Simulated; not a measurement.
# From HSE06 to G0W0: CdTe (F-43m)

Wanted: the fundamental gap of CdTe (F-43m) with a many-body correction, and what it costs.

Main program and level: unnamed code; HSE06, then G0W0 on it, plane waves, PAW.

**What was measured.**

- Gap 1.32 ± 0.02 eV: direct optical gap from Tauc analysis, 2.5 h deposition; UV-vis diffuse reflectance; film (electrodeposited 2.5 h on FTO, nearly stoichiometric) (“Electrodeposition of CdTe Thin Films for Solar Energy Water Splitting”, 2020, pmc:7177234).

- Gap 1.592 eV: near-band-edge L1 bound-exciton energy extrapolated to 0 K (Varshni), slightly below the true gap; temperature-dependent photoluminescence; 0 K; bulk crystal (vertical Bridgman single crystal) (“Photoluminescence characteristics of Cd1-xMnxTe single crystals grown by the vertical Bridgman method”, 2012, pmc:3275455).

- Gap 1.48 ± 0.02 eV: direct optical gap from Tauc analysis, 1.5 h deposition; UV-vis diffuse reflectance; film (electrodeposited 1.5 h on FTO, Te-rich) (“Electrodeposition of CdTe Thin Films for Solar Energy Water Splitting”, 2020, pmc:7177234).

This is a report of a sequence of runs, with most program output left out.

In doubt: masses and optical values from hybrid runs of this build are listed as unsure (step 3), which bears on the screening that GW takes from such a start.

**1. Starting point**

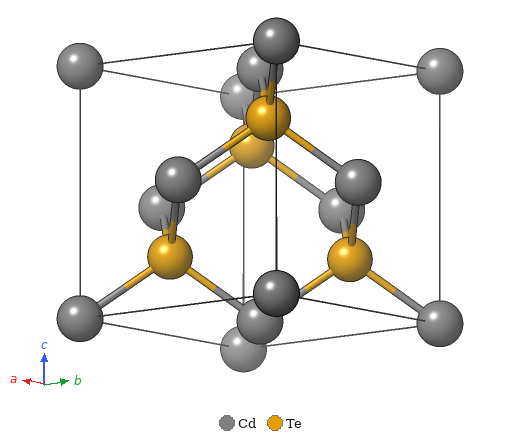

The cell as given, from a free direction (cadmium grey, tellurium orange). This picture shows the conventional cell, with its axes. Bonds to atoms that aren't drawn are left out. Some periodic images of atoms are drawn too.

The cell and positions come from the Crystallography Open Database and are kept as given unless a step says otherwise. Spin-orbit coupling is left out unless a step names it.

**2. The starting point: HSE06**

The screened hybrid is the usual rung above semilocal functionals: a quarter of exact exchange, cut off beyond a few ångström.

This step: DFT, HSE06, plane waves, PAW; PAW set soft_1.

File input.yaml:

```yaml
crystal:
  lattice:
    - [0.0, 3.24, 3.24]
    - [3.24, 0.0, 3.24]
    - [3.24, 3.24, 0.0]
  atoms:
    - { symbol: Cd, position: [0.0, 0.0, 0.0] }
    - { symbol: Te, position: [0.25, 0.25, 0.25] }
kpoints:
  mp_grid: { grid: [4, 4, 4] }
  band_path:
    path:
      - [0.0, 0.0, 0.0]
      - [-0.5, -0.5, 0.0]
      - [-0.375, -0.375, 0.25]
      - [-0.375, 0.0, 0.375]
      - [0.0, 0.0, 0.5]
      - [-0.5, -0.25, 0.25]
    npoints: 1
hamiltonian:
  xc: hse06
  pseudopotentials: { kind: paw, paw: { folder: soft_1 } }
scf:
  occupations: { method: fixed }
  n_extra_bands: 4
output:
  eigenvalues: true
```

Launch:

```console
> dft run input.yaml --threads 3 --pin off --max-ram 92160MiB --backend cuda --events-out ev --progress --plain --runs-dir out --devices 1 --max-vram 13GiB
```

Wall time 8.7 s (1 × NVIDIA H100 80GB HBM3 (shared by 6 runs) with 3 threads of AMD EPYC 7R13 (Zen 3), shared host); peak memory 1.1 GiB; 12 s of CPU time.

This step gave:

```
gap                     : 1.650 eV
valence top at          : Γ
conduction bottom at    : Γ
least direct gap        : 1.650 eV
exact-exchange fraction : 0.25
```

The gap is direct, at Γ.

**3. The quasiparticle correction**

Now the one-shot GW correction: screening in the RPA, then the self-energy of the levels asked for. This step takes hard PAW files.

This step: G0W0 on HSE06, plane waves, PAW.

File input.yaml:

```yaml
crystal:
  lattice:
    - [0.0, 3.24, 3.24]
    - [3.24, 0.0, 3.24]
    - [3.24, 3.24, 0.0]
  atoms:
    - { symbol: Cd, position: [0.0, 0.0, 0.0] }
    - { symbol: Te, position: [0.25, 0.25, 0.25] }
kpoints:
  mp_grid: { grid: [6, 6, 6] }
hamiltonian:
  xc: hse06
  pseudopotentials: { kind: paw, source: dft }
scf:
  occupations: { method: fixed }
gw:
  n_empty_bands: 610
  ecut_chi: 250
  qp_bands: [v2, c2]
  qp_kpoints: band_edges
  screening: { model: contour_deformation }
```

The job ended after 2.1 min (1 × NVIDIA H100 80GB HBM3 (shared by 6 runs) with 3 threads; peak memory 3.4 GiB).

Numbers from this step:

* bands summed: 628
* RPA ε∞ on this mesh (eigenvalues): 6.649, 6.649, 6.649
* plane waves in the screening matrix: 609
* q-points in the mesh: 216
* G0W0 gap on the mesh: 1.952 eV
* k of the valence top: 0, 0, 0
* k of the conduction bottom: 0, 0, 0
* starting gap on the mesh: 1.632 eV
* Z at the valence top: 0.7899
* Z at the conduction bottom: 0.8130
* least direct G0W0 gap on the computed points: 1.952 eV

The gap on the mesh goes from 1.63 eV to 1.95 eV, a correction of +0.32 eV. Between the two edge states, bare exchange in place of the xc potential would open the gap by 4.99 eV, and correlation takes back 4.67 eV.

Limits: finite bands, cutoff and mesh; no spin-orbit coupling. v1 is the top filled band, c1 the lowest empty one. The levels before and after the correction (eV, zero at the valence-band top of each column):

|  | conduction bottom | valence top |
| --- | --- | --- |
| HSE06 | 1.63 | 0.00 |
| G0W0 | 1.95 | 0.00 |

|  | level | occupation | energy (eV) |
| --- | --- | --- | --- |
| HSE06 | Γ v2-v1 | 2 | 0.000 |
| HSE06 | Γ c1 | 0 | 1.632 |
| HSE06 | Γ c2 | 0 | 5.466 |
| G0W0 | Γ v2-v1 | 2 | 0.000 |
| G0W0 | Γ c1 | 0 | 1.952 |
| G0W0 | Γ c2 | 0 | 5.872 |

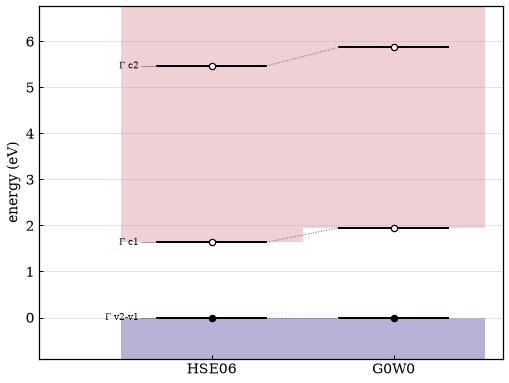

Levels before and after the correction. Shaded: valence and conduction bands. Filled marks are occupied levels, open marks empty ones.

The parts of the quasiparticle energy at the two band edges (eV; QP = start + Σx + Σc − Vxc):

| run | edge | start | Σx | Σc | Vxc | Z | QP |
| --- | --- | --- | --- | --- | --- | --- | --- |
| G0W0 | valence top | 7.29 | -17.59 | 0.94 | -16.14 | 0.79 | 6.78 |
| G0W0 | conduction bottom | 8.92 | -9.09 | -3.73 | -12.64 | 0.81 | 8.73 |

For a hybrid start, Vxc holds its share of exact exchange.

**4. Results**

- HSE06 gap: 1.65 eV, direct
- G0W0 gap on the mesh: 1.95 eV, from k = Γ to k = Γ
- GW settings: 6×6×6 mesh, 610 empty bands, screening to 250 eV, hard PAW files
- known limits: not at the basis limit; no spin-orbit coupling

**Reading.** G0W0 changes the gap by +0.32 eV, from 1.63 eV to 1.95 eV on the mesh: the valence edge shifts by −0.51 eV and the conduction edge by −0.19 eV on the run's own scale. Z is 0.79 and 0.81 at the edges, as usual for well-defined quasiparticles. The GW step took 2.1 min, about 15 times the 8.7 s of the HSE06 step. Bands and cutoff are finite, so the gap is not at the basis limit. The miss can reach some tenths of an eV and take either sign; the mesh is an error of its own. Against experiment, by G0W0@HSE06: the direct gap of 1.95 eV lies +0.63 eV from the measured 1.32 ± 0.02 eV (direct, 2020); the direct gap of 1.95 eV lies +0.36 eV from the measured 1.592 eV (exciton, 0 K, 2012); the direct gap of 1.95 eV lies +0.47 eV from the measured 1.48 ± 0.02 eV (direct, 2020). An exciton line or allowed optical edge lies below the quasiparticle gap by the binding energy; a forbidden edge can push the onset above it. The calculation has static nuclei and no excitons; a measured gap holds zero-point and thermal motion, which mostly lowers it. With atoms this heavy the missing spin-orbit coupling can matter too.

[Paths, hosts, dates, memory and timing lines, banners, echoed tables and standing remarks are left out of the program output.]

[Logs are printed without paths, hosts, clocks, repeated set-up lines and the standing remarks that a program may print on its own settings, such as how far it seeks lower states.]

[Runs of the session that timed out or met a known fault of the program may be left out.]

[Cells called generated may have been cut or substituted from an entry of the Crystallography Open Database or the Materials Project.]

[Hosts, paths, dates, database ids (printed as entryN), source tags and the programs' standing remarks are cut or masked in the printed files.]
